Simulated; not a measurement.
# AlBH (quartet): one geometry, many settings at distance B1–Al2 = 1.569 Å

What do other methods and options give for AlBH (quartet) at this geometry, and how long do they take?

The runs use an electronic-structure code, Gaussian basis; the settings change from run to run.

26 further runs of the same task are left out: 22 that didn't finish, 4 set aside as unsound or not needed.

### Step 1. The system

The geometry derives from a PBE0/def2-TZVP stationary point (not a proven minimum). One bond is set to the value named and the two fragments are kept rigid.

3 atoms, charge 0, spin multiplicity 4.

Atoms are counted from 1 here; the program's logs count them from 0.

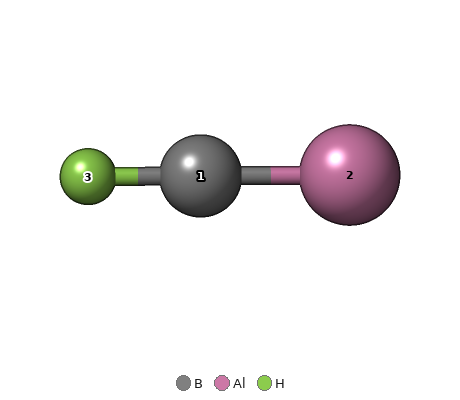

The geometry (boron grey, aluminium pink, hydrogen green); atoms are numbered from 1 in the order of the file.

### Step 2. CASCI(3,7)/6-31G

Contents of in.yaml:

```yaml
crystal:
  periodic: [false, false, false]
  atoms:
    - {symbol: B, position_ang: [0.000000, 0.000000, 0.127967]}
    - {symbol: Al, position_ang: [0.000000, 0.000000, -1.441033]}
    - {symbol: H, position_ang: [0.000000, 0.000000, 1.313067]}
basis:
  gaussian: {orbitals: 6-31G, point_charges: [{charge: 1.00, position_ang: [4.270, 0.048, -0.990]}]}
magnetization: {spin_polarized: false, initial_magnetization: 3}
correlation: {active_space: {window: {electrons: 3, orbitals: 7}, fixed_orbitals: true}}
output: {forces: true}
```

Command:

```
$ dft run in.yaml --threads 1 --pin off --events-out ev --progress --plain --max-ram 2393MiB
```

Output:

```text
Functional definition: HF
  name "HF"
  cite "Fock, Z. Phys. 61, 126 (1930) doi:10.1007/BF01340294"
  parent pbe
  exchange = exact_x
  correlation = 0
296 factors; integrals over basis functions are off by at most 2.2e-4 eV
mean field evaluation 1: about -7263.1678 eV, gradient 8.4e0 eV
mean field evaluation 2: about -7263.1731 eV, gradient 8.4e0 eV
mean field evaluation 4: about -7263.9882 eV, gradient 1.5e0 eV
mean field evaluation 8: about -7264.0364 eV, gradient 3.6e-3 eV
mean field -7264.03643330 eV, -266.9484151831 hartree, gradient 1.6e-6 eV, S^2 3.750000; 0 other end points of the search recorded, 0 dependent functions left out
reference -7264.03643330 eV, -266.9484151831 hartree; 11, 8 occupied and 13, 16 virtual orbitals, 296 factors
state -7264.14642272 eV, -266.9524572195 hartree
the calculation of the forces begins
Total energy: -7264.14642272 eV, -266.9524572195 hartree
Atom 0 at     0.000000     0.000000     0.127967 Å, force     0.222410     0.002500    15.948697 eV/Å
Atom 1 at     0.000000     0.000000    -1.441033 Å, force    -0.100231    -0.001127   -15.649029 eV/Å
Atom 2 at     0.000000     0.000000     1.313067 Å, force    -0.049130    -0.000552    -0.341987 eV/Å
Dipole moment:    -0.241936    -0.002720    -0.236479 e Å
```

It took 0.28 s on 1 thread of Arm Neoverse V1, shared host.

From the report: 35 determinants; active occupations 1.00, 0.99, 0.99, 0.01, 0.01, 0.00, 0.00.

### Step 3. CCSD on UHF/6-31G

Contents of in.yaml:

```yaml
crystal:
  periodic: [false, false, false]
  atoms:
    - {symbol: B, position_ang: [0.000000, 0.000000, 0.127967]}
    - {symbol: Al, position_ang: [0.000000, 0.000000, -1.441033]}
    - {symbol: H, position_ang: [0.000000, 0.000000, 1.313067]}
basis:
  gaussian: {orbitals: 6-31G, point_charges: [{charge: -0.50, position_ang: [2.744, 0.855, 0.370]}]}
magnetization: {spin_polarized: true, initial_magnetization: 3}
correlation: {method: ccsd, electrons: all}
scf: {omitted_lower_state_checks: [cluster_reference]}
output: {forces: true}
```

Same command.

Output:

```text
Functional definition: HF
  name "HF"
  cite "Fock, Z. Phys. 61, 126 (1930) doi:10.1007/BF01340294"
  parent pbe
  exchange = exact_x
  correlation = 0
these checks for a lower state are left out or cut short: cluster_reference
296 factors; integrals over basis functions are off by at most 2.2e-4 eV
mean field evaluation 1: about -7262.9492 eV, gradient 8.1e0 eV
mean field evaluation 2: about -7262.9562 eV, gradient 8.1e0 eV
mean field evaluation 4: about -7263.9442 eV, gradient 1.6e0 eV
mean field evaluation 8: about -7264.0445 eV, gradient 1.5e-1 eV
mean field -7264.04546158 eV, -266.9487469663 hartree, gradient 9.7e-6 eV, S^2 3.756120; 0 other end points of the search recorded, 0 dependent functions left out
reference -7264.04546158 eV, -266.9487469663 hartree; 11, 8 occupied and 13, 16 virtual orbitals, 296 factors
second order -1.70946711 eV of doubles, -0.00000000 eV of singles
cycle   1  -2.03005758 eV  change   -3.2e-1 eV  update   5.6e-2
cycle   2  -2.19805077 eV  change   -1.7e-1 eV  update   2.7e-2
cycle   3  -2.21270546 eV  change   -1.5e-2 eV  update   1.0e-2
cycle   4  -2.21539385 eV  change   -2.7e-3 eV  update   4.1e-3
cycle   5  -2.21675081 eV  change   -1.4e-3 eV  update   1.7e-3
cycle   6  -2.21657642 eV  change    1.7e-4 eV  update   4.2e-4
cycle   7  -2.21670944 eV  change   -1.3e-4 eV  update   1.2e-4
cycle   8  -2.21673920 eV  change   -3.0e-5 eV  update   4.4e-5
cycle   9  -2.21671351 eV  change    2.6e-5 eV  update   1.4e-5
cycle  10  -2.21671593 eV  change   -2.4e-6 eV  update   4.2e-6
cycle  11  -2.21671523 eV  change    7.0e-7 eV  update   1.6e-6
cycle  12  -2.21671551 eV  change   -2.8e-7 eV  update   6.6e-7
the calculation of the forces begins
Total energy: -7266.26217709 eV, -267.0302097588 hartree
Atom 0 at     0.000000     0.000000     0.127967 Å, force    -0.057884    -0.018036    15.188142 eV/Å
Atom 1 at     0.000000     0.000000    -1.441033 Å, force     0.125913     0.039233   -15.328251 eV/Å
Atom 2 at     0.000000     0.000000     1.313067 Å, force    -0.015111    -0.004708     0.223300 eV/Å
Dipole moment:     0.165497     0.051567    -0.143839 e Å
Checks for a lower state left out: cluster_reference
```

Run time: 1 s. Hardware: 1 thread of Arm Neoverse V1, shared host.

From the report: ⟨S²⟩ of the determinant 3.756 (pure quartet: 3.75); correlation -2.2167 eV; T1 0.013; largest double amplitude 0.07.

### Step 4. BCCD(T) on ROHF/6-31G

Contents of in.yaml:

```yaml
crystal:
  periodic: [false, false, false]
  atoms:
    - {symbol: B, position_ang: [0.000000, 0.000000, 0.127967]}
    - {symbol: Al, position_ang: [0.000000, 0.000000, -1.441033]}
    - {symbol: H, position_ang: [0.000000, 0.000000, 1.313067]}
basis:
  gaussian: {orbitals: 6-31G}
magnetization: {spin_polarized: false, initial_magnetization: 3}
correlation: {method: bccd_t, electrons: outside_noble_gas}
accuracy: high
```

Same command.

Output:

```text
Functional definition: HF
  name "HF"
  cite "Fock, Z. Phys. 61, 126 (1930) doi:10.1007/BF01340294"
  parent pbe
  exchange = exact_x
  correlation = 0
519 factors; integrals over basis functions are off by at most 3.2e-9 eV
mean field evaluation 1: about -7263.1108 eV, gradient 8.5e0 eV
mean field evaluation 2: about -7263.1169 eV, gradient 8.5e0 eV
mean field evaluation 4: about -7263.9356 eV, gradient 1.6e0 eV
mean field evaluation 8: about -7263.9821 eV, gradient 4.6e-3 eV
mean field evaluation 16: about -7263.9255 eV, gradient 1.6e0 eV
mean field -7263.98211431 eV, -266.9464189969 hartree, gradient 7.6e-8 eV, S^2 3.750000; 0 other end points of the search recorded, 0 dependent functions left out
mean field evaluation 32: about -7264.0351 eV, gradient 1.6e-4 eV
6 core orbitals not correlated: weight in the atoms' cores, before any rotation towards them, 1.000 or more for the frozen orbitals, at most 0.000 for the correlated occupied ones
reference -7263.98211431 eV, -266.9464189969 hartree; 5, 2 occupied and 13, 16 virtual orbitals, 519 factors
second order -1.58172756 eV of doubles, -0.02893172 eV of singles
cycle   1  -1.95634427 eV  change   -3.5e-1 eV  update   5.6e-2
cycle   2  -2.11591099 eV  change   -1.6e-1 eV  update   2.8e-2
cycle   3  -2.12677855 eV  change   -1.1e-2 eV  update   1.1e-2
cycle   4  -2.12820272 eV  change   -1.4e-3 eV  update   4.6e-3
cycle   5  -2.12773160 eV  change    4.7e-4 eV  update   1.6e-3
cycle   6  -2.12727035 eV  change    4.6e-4 eV  update   4.6e-4
cycle   7  -2.12751956 eV  change   -2.5e-4 eV  update   1.2e-4
cycle   8  -2.12748259 eV  change    3.7e-5 eV  update   3.9e-5
cycle   9  -2.12745563 eV  change    2.7e-5 eV  update   1.3e-5
cycle  10  -2.12746194 eV  change   -6.3e-6 eV  update   3.7e-6
cycle  11  -2.12746099 eV  change    9.5e-7 eV  update   1.2e-6
cycle  12  -2.12746087 eV  change    1.3e-7 eV  update   4.2e-7
cycle  13  -2.12746065 eV  change    2.1e-7 eV  update   1.4e-7
cycle  14  -2.12746066 eV  change   -4.0e-9 eV  update   4.6e-8
cycle  15  -2.12746066 eV  change   -2.9e-9 eV  update   2.2e-8
cycle  16  -2.12746059 eV  change    6.6e-8 eV  update   4.6e-8
cycle  17  -2.12746057 eV  change    2.5e-8 eV  update   1.6e-8
cycle  18  -2.12746057 eV  change    1.6e-9 eV  update   4.7e-9
cycle  19  -2.12746057 eV  change  -6.6e-10 eV  update   1.8e-9
cycle  20  -2.12746057 eV  change  -4.9e-11 eV  update  6.5e-10
perturbative correction -0.05276408 eV, -0.0019390442 hartree
Total energy: -7266.16233896 eV, -267.0265407750 hartree
```

Wall time 0.76 s (1 thread of Arm Neoverse V1, shared host).

From the report: correlation -2.1802 eV; largest double amplitude 0.07.

### Step 5. CCSDT on ROHF/6-31G

in.yaml: that of step 4 with these lines changed.

```diff
@@ -9,3 +9,3 @@
 magnetization: {spin_polarized: false, initial_magnetization: 3}
-correlation: {method: bccd_t, electrons: outside_noble_gas}
-accuracy: high
+correlation: {method: ccsdt, electrons: valence}
+output: {forces: true}
```

Launched as before.

Output:

```text
Functional definition: HF
  name "HF"
  cite "Fock, Z. Phys. 61, 126 (1930) doi:10.1007/BF01340294"
  parent pbe
  exchange = exact_x
  correlation = 0
490 factors; integrals over basis functions are off by at most 8.8e-8 eV
mean field evaluation 1: about -7263.1114 eV, gradient 8.5e0 eV
mean field evaluation 2: about -7263.1172 eV, gradient 8.5e0 eV
mean field evaluation 4: about -7263.9356 eV, gradient 1.6e0 eV
mean field evaluation 8: about -7263.9821 eV, gradient 4.5e-3 eV
mean field evaluation 16: about -7263.9262 eV, gradient 1.6e0 eV
mean field -7263.98211427 eV, -266.9464189955 hartree, gradient 1.5e-6 eV, S^2 3.750000; 0 other end points of the search recorded, 0 dependent functions left out
mean field evaluation 32: about -7264.0351 eV, gradient 1.6e-4 eV
6 core orbitals not correlated: weight in the atoms' cores, before any rotation towards them, 1.000 or more for the frozen orbitals, at most 0.000 for the correlated occupied ones
reference -7263.98211427 eV, -266.9464189955 hartree; 5, 2 occupied and 13, 16 virtual orbitals, 490 factors
second order -1.58172758 eV of doubles, -0.02893173 eV of singles
cycle   1  -1.94285485 eV  change   -3.3e-1 eV  update   6.0e-2
cycle   2  -2.16611225 eV  change   -2.2e-1 eV  update   3.1e-2
cycle   3  -2.19117680 eV  change   -2.5e-2 eV  update   1.2e-2
cycle   4  -2.19651356 eV  change   -5.3e-3 eV  update   6.2e-3
cycle   5  -2.19802991 eV  change   -1.5e-3 eV  update   2.5e-3
cycle   6  -2.19777176 eV  change    2.6e-4 eV  update   8.6e-4
cycle   7  -2.19794928 eV  change   -1.8e-4 eV  update   3.2e-4
cycle   8  -2.19812434 eV  change   -1.8e-4 eV  update   1.2e-4
cycle   9  -2.19811684 eV  change    7.5e-6 eV  update   4.6e-5
cycle  10  -2.19809241 eV  change    2.4e-5 eV  update   2.0e-5
cycle  11  -2.19809382 eV  change   -1.4e-6 eV  update   7.6e-6
cycle  12  -2.19809501 eV  change   -1.2e-6 eV  update   3.3e-6
cycle  13  -2.19809787 eV  change   -2.9e-6 eV  update   1.2e-6
cycle  14  -2.19809815 eV  change   -2.8e-7 eV  update   4.1e-7
the calculation of the forces begins
Total energy: -7266.18021242 eV, -267.0271976125 hartree
Atom 0 at     0.000000     0.000000     0.127967 Å, force    -0.000000    -0.000000    15.186838 eV/Å
Atom 1 at     0.000000     0.000000    -1.441033 Å, force     0.000000     0.000000   -15.469254 eV/Å
Atom 2 at     0.000000     0.000000     1.313067 Å, force     0.000000     0.000000     0.282416 eV/Å
Dipole moment:    -0.000000     0.000000    -0.263896 e Å
```

Wall time 2.8 s (1 thread of Arm Neoverse V1, shared host).

From the report: correlation -2.1981 eV; T1 0.026; largest double amplitude 0.07.

### Step 6. BCCD on UHF/cc-pVDZ

Contents of in.yaml:

```yaml
crystal:
  periodic: [false, false, false]
  atoms:
    - {symbol: B, position_ang: [0.000000, 0.000000, 0.127967]}
    - {symbol: Al, position_ang: [0.000000, 0.000000, -1.441033]}
    - {symbol: H, position_ang: [0.000000, 0.000000, 1.313067]}
basis:
  gaussian: {orbitals: cc-pVDZ}
magnetization: {spin_polarized: true, initial_magnetization: 3}
correlation: {method: bccd, electrons: outside_noble_gas}
output: {forces: true}
```

Launched as before.

Output:

```text
Functional definition: HF
  name "HF"
  cite "Fock, Z. Phys. 61, 126 (1930) doi:10.1007/BF01340294"
  parent pbe
  exchange = exact_x
  correlation = 0
359 factors; integrals over basis functions are off by at most 9.6e-4 eV
mean field evaluation 1: about -7263.7650 eV, gradient 1.0e1 eV
mean field evaluation 2: about -7263.8531 eV, gradient 9.9e0 eV
mean field evaluation 4: about -7265.0038 eV, gradient 1.5e0 eV
mean field evaluation 8: about -7265.0701 eV, gradient 3.3e-1 eV
mean field evaluation 16: about -7265.0763 eV, gradient 5.3e-6 eV
mean field -7265.07631560 eV, -266.9866301526 hartree, gradient 5.3e-6 eV, S^2 3.756271; 0 other end points of the search recorded, 0 dependent functions left out
6 core orbitals not correlated: weight in the atoms' cores, before any rotation towards them, 1.000 or more for the frozen orbitals, at most 0.000 for the correlated occupied ones
reference -7265.07631560 eV, -266.9866301526 hartree; 5, 2 occupied and 26, 29 virtual orbitals, 359 factors
second order -2.65841008 eV of doubles, -0.00000000 eV of singles
cycle   1  -3.13701065 eV  change   -4.8e-1 eV  update   6.0e-2
cycle   2  -3.30888842 eV  change   -1.7e-1 eV  update   2.6e-2
cycle   3  -3.32016404 eV  change   -1.1e-2 eV  update   1.1e-2
cycle   4  -3.31673187 eV  change    3.4e-3 eV  update   4.6e-3
cycle   5  -3.31726913 eV  change   -5.4e-4 eV  update   2.3e-3
cycle   6  -3.31702344 eV  change    2.5e-4 eV  update   9.6e-4
cycle   7  -3.31744283 eV  change   -4.2e-4 eV  update   3.0e-4
cycle   8  -3.31742099 eV  change    2.2e-5 eV  update   1.0e-4
cycle   9  -3.31736218 eV  change    5.9e-5 eV  update   3.3e-5
cycle  10  -3.31738100 eV  change   -1.9e-5 eV  update   1.0e-5
cycle  11  -3.31738146 eV  change   -4.6e-7 eV  update   3.5e-6
cycle  12  -3.31738170 eV  change   -2.4e-7 eV  update   1.2e-6
the calculation of the forces begins
Total energy: -7268.39369730 eV, -267.1085416815 hartree
Atom 0 at     0.000000     0.000000     0.127967 Å, force     0.000000    -0.000000    14.545456 eV/Å
Atom 1 at     0.000000     0.000000    -1.441033 Å, force    -0.000000    -0.000000   -14.840330 eV/Å
Atom 2 at     0.000000     0.000000     1.313067 Å, force     0.000000     0.000000     0.294873 eV/Å
Dipole moment:    -0.000000     0.000000    -0.315144 e Å
```

Wall time 1.6 s (1 thread of Arm Neoverse V1, shared host).

From the report: ⟨S²⟩ of the determinant 3.756 (pure quartet: 3.75); correlation -3.3174 eV; largest double amplitude 0.05.

### Step 7. CCSDT(Q)/6-31G

in.yaml: that of step 6 with these lines changed.

```diff
@@ -7,5 +7,7 @@
 basis:
-  gaussian: {orbitals: cc-pVDZ}
+  gaussian: {orbitals: 6-31G}
 magnetization: {spin_polarized: true, initial_magnetization: 3}
-correlation: {method: bccd, electrons: outside_noble_gas}
-output: {forces: true}
+hamiltonian: {xc: {name: PBE0}}
+correlation: {method: ccsdt_q, electrons: outside_noble_gas}
+accuracy: high
+scf: {omitted_lower_state_checks: [cluster_reference]}
```

Launched as before.

Output:

```text
Functional definition: PBE0
  name "PBE0"
  cite "Adamo & Barone, J. Chem. Phys. 110, 6158 (1999) doi:10.1063/1.478522"
  cite "Perdew, Burke & Ernzerhof, Phys. Rev. Lett. 77, 3865 (1996) doi:10.1103/PhysRevLett.77.3865"
  parent pbe
  parameter a = 0.25
  parameter kappa = 0.804
  parameter beta = 0.06672455060314922
  exchange = (1 - a)*pbe_x(kappa = kappa, mu = beta*pi^2/3) + a*exact_x
  correlation = pbe_c(beta = beta)
these checks for a lower state are left out or cut short: cluster_reference
519 factors; integrals over basis functions are off by at most 3.2e-9 eV
mean field evaluation 1: about -7275.6690 eV, gradient 1.7e1 eV
mean field evaluation 2: about -7275.7364 eV, gradient 1.7e1 eV
mean field evaluation 4: about -7278.1627 eV, gradient 1.2e0 eV
mean field evaluation 8: about -7278.1872 eV, gradient 1.5e-2 eV
mean field evaluation 16: about -7278.1872 eV, gradient 2.1e-6 eV
mean field -7278.18720219 eV, -267.4684463481 hartree, gradient 2.5e-8 eV, S^2 3.752998; 0 other end points of the search recorded, 0 dependent functions left out
6 core orbitals not correlated: weight in the atoms' cores, before any rotation towards them, 1.000 or more for the frozen orbitals, at most 0.000 for the correlated occupied ones
reference -7263.89507358 eV, -266.9432203093 hartree; 5, 2 occupied and 13, 16 virtual orbitals, 519 factors
second order -1.66299207 eV of doubles, -0.06071157 eV of singles
cycle   1  -2.02407602 eV  change   -3.0e-1 eV  update   5.5e-2
cycle   2  -2.21267081 eV  change   -1.9e-1 eV  update   2.6e-2
cycle   3  -2.23592330 eV  change   -2.3e-2 eV  update   9.7e-3
cycle   4  -2.23897035 eV  change   -3.0e-3 eV  update   4.5e-3
cycle   5  -2.24055049 eV  change   -1.6e-3 eV  update   1.7e-3
cycle   6  -2.24066392 eV  change   -1.1e-4 eV  update   8.2e-4
cycle   7  -2.24069272 eV  change   -2.9e-5 eV  update   3.3e-4
cycle   8  -2.24086898 eV  change   -1.8e-4 eV  update   1.2e-4
cycle   9  -2.24087714 eV  change   -8.2e-6 eV  update   3.9e-5
cycle  10  -2.24085305 eV  change    2.4e-5 eV  update   1.5e-5
cycle  11  -2.24085465 eV  change   -1.6e-6 eV  update   5.8e-6
cycle  12  -2.24085506 eV  change   -4.1e-7 eV  update   2.8e-6
cycle  13  -2.24085715 eV  change   -2.1e-6 eV  update   1.1e-6
cycle  14  -2.24085748 eV  change   -3.2e-7 eV  update   4.0e-7
cycle  15  -2.24085741 eV  change    6.3e-8 eV  update   1.6e-7
cycle  16  -2.24085732 eV  change    9.8e-8 eV  update   6.7e-8
cycle  17  -2.24085729 eV  change    2.3e-8 eV  update   3.1e-8
cycle  18  -2.24085728 eV  change    7.8e-9 eV  update   1.9e-8
cycle  19  -2.24085727 eV  change    1.1e-8 eV  update   1.6e-8
cycle  20  -2.24085727 eV  change    5.8e-9 eV  update   6.5e-9
cycle  21  -2.24085727 eV  change    1.7e-9 eV  update   2.4e-9
cycle  22  -2.24085727 eV  change   4.9e-11 eV  update   1.1e-9
cycle  23  -2.24085727 eV  change  -6.2e-10 eV  update  5.2e-10
cycle  24  -2.24085727 eV  change  -2.8e-10 eV  update  2.2e-10
perturbative correction -0.00399915 eV, -0.0001469662 hartree
Total energy: -7266.13993000 eV, -267.0257172611 hartree
Checks for a lower state left out: cluster_reference
```

Wall time 4.4 s (1 thread of Arm Neoverse V1, shared host).

From the report: ⟨S²⟩ of the determinant 3.753 (pure quartet: 3.75); correlation -2.2449 eV; T1 0.013; largest double amplitude 0.07. The orbitals are Kohn-Sham ones, so correlation energy and T1 don't compare with those on Hartree-Fock orbitals.

### Step 8. The runs in one table

Where basis and cores are those of an earlier FCI/6-31G run (-7266.1848 eV), and the state is the same kind, the miss against it is given.

```csv
level,correlated,functions,energy (eV),from FCI (meV),time
"CASCI(3,7)/6-31G (beside a point charge)",,24,-7264.1464,,0.28 s
CCSD on UHF/6-31G (beside a point charge),all,24,-7266.2622,,1 s
BCCD(T) on ROHF/6-31G,outside noble gas,24,-7266.1623,22.4,0.76 s
CCSDT on ROHF/6-31G,valence,24,-7266.1802,4.6,2.8 s
BCCD on UHF/cc-pVDZ,outside noble gas,37,-7268.3937,,1.6 s
CCSDT(Q)/6-31G (on PBE0 orbitals),outside noble gas,24,-7266.1399,44.8,4.4 s
```

### Step 9. Summary of results

```
quantity                                             value
    runs                                                 6
quickest  CASCI(3,7)/6-31G (beside a point charge), 0.28 s
 slowest          CCSDT(Q)/6-31G (on PBE0 orbitals), 4.4 s
```

Total energies in different bases, with other cores or another treatment of relativity can't be set against each other. CCSDT(Q)/6-31G (on PBE0 orbitals) took 16 times as long as CASCI(3,7)/6-31G (beside a point charge); the jobs differ in more than the method. Among the correlated runs with a miss given, it spans +5 to +45 meV. Cores frozen from Kohn-Sham orbitals shift the total energy.
